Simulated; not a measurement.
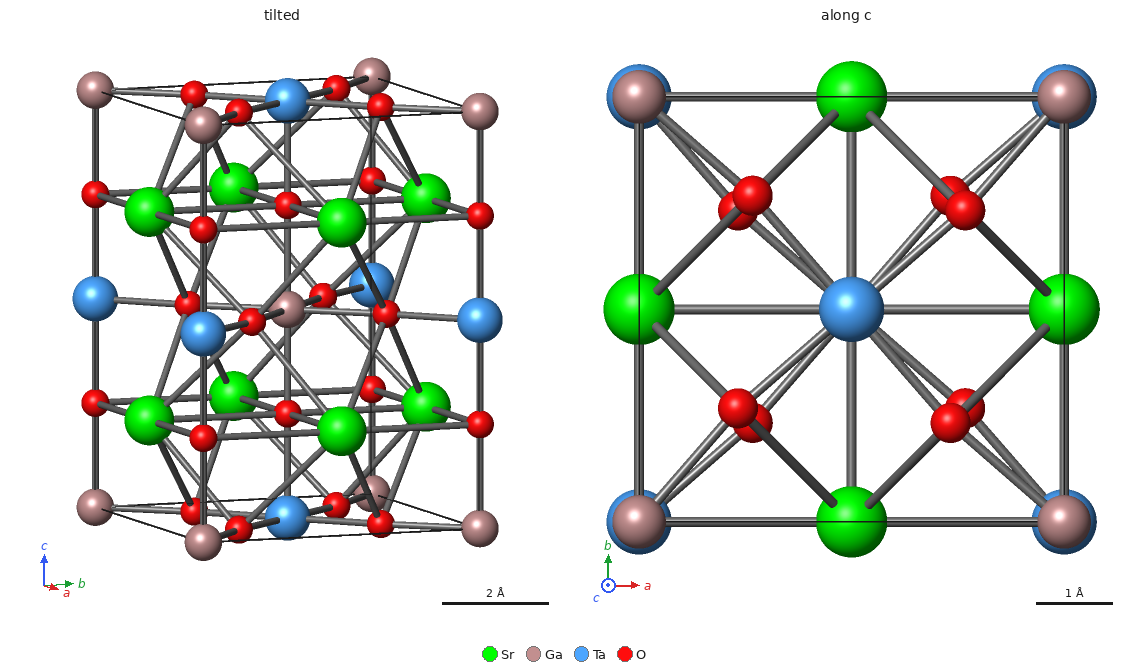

A ball-and-stick rendering, viewed slightly off an axis and along the c axis. Lines trace the edges of the conventional unit cell. Cell: a = 5.63 Å, b = 5.63 Å, c = 7.97 Å, α = 90.00°, β = 90.00°, γ = 90.00°.

The model is a measured structure from the Crystallography Open Database, scaled to 103.0 % of the listed volume; its atoms and cell weren't optimised. It was the input of a calculation with the program.

Question: Notes on the structure:

Answer: Its composition is Sr2TaGaO6. The space group is I4/m (No. 87); the lattice is body-centred tetragonal. Content of the cell: 4 Sr, 2 Ta, 2 Ga, 12 O (Z = 2). The coordination shell of Sr holds twelve O in a distorted cuboctahedral arrangement at about 2.7 to 2.9 Å. Each Ga is bonded to six O in an octahedral arrangement at about 2.0 Å. Ta is linked to six O in an octahedral arrangement at about 2.0 Å. The coordination shell of O holds four Sr, one Ta and one Ga in a distorted octahedral arrangement (about 2.7 to 2.9 Å to Sr, 2.0 Å to Ta, 2.0 Å to Ga). The bonds build a three-dimensional framework.

The calculation: unnamed code, DFT, PAW plane waves, PBE, with plane waves up to 420 eV, k-points about 0.23 Å⁻¹ apart, Fermi-Dirac smearing of 0.1 eV, no spin polarisation.

Question: Does it come out as a metal, or with a gap?

Answer: An insulator at this level, with a gap of 3.99 eV on the k-mesh.

Question: What are the atomic charges by Bader's partition?

Answer: Sr +1.60 e; Ta +2.85 e; Ga +1.94 e; O -1.33 e.

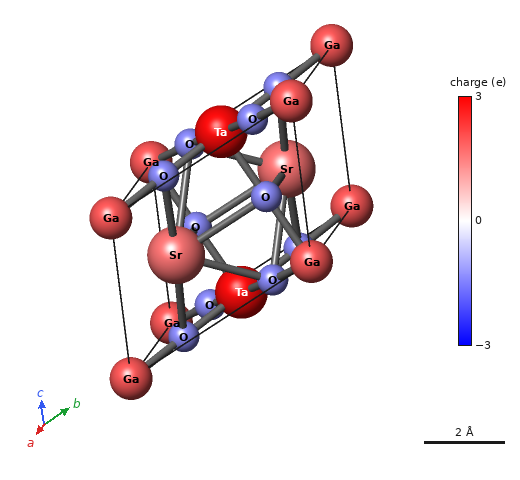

The atoms coloured by those charges. The run's cell of 10 atoms is drawn, so axes and origin can differ from the first picture.

Question: Do the forces and the stress vanish for this geometry?

Answer: No. The largest force is 0.22 eV/Å, on O. The pressure is -0.2 GPa, so the cell would contract.

Run time: the run behind this (10 atoms in its input) took 2.4 min of wall time on one thread (processor not recorded). The program was a development build.
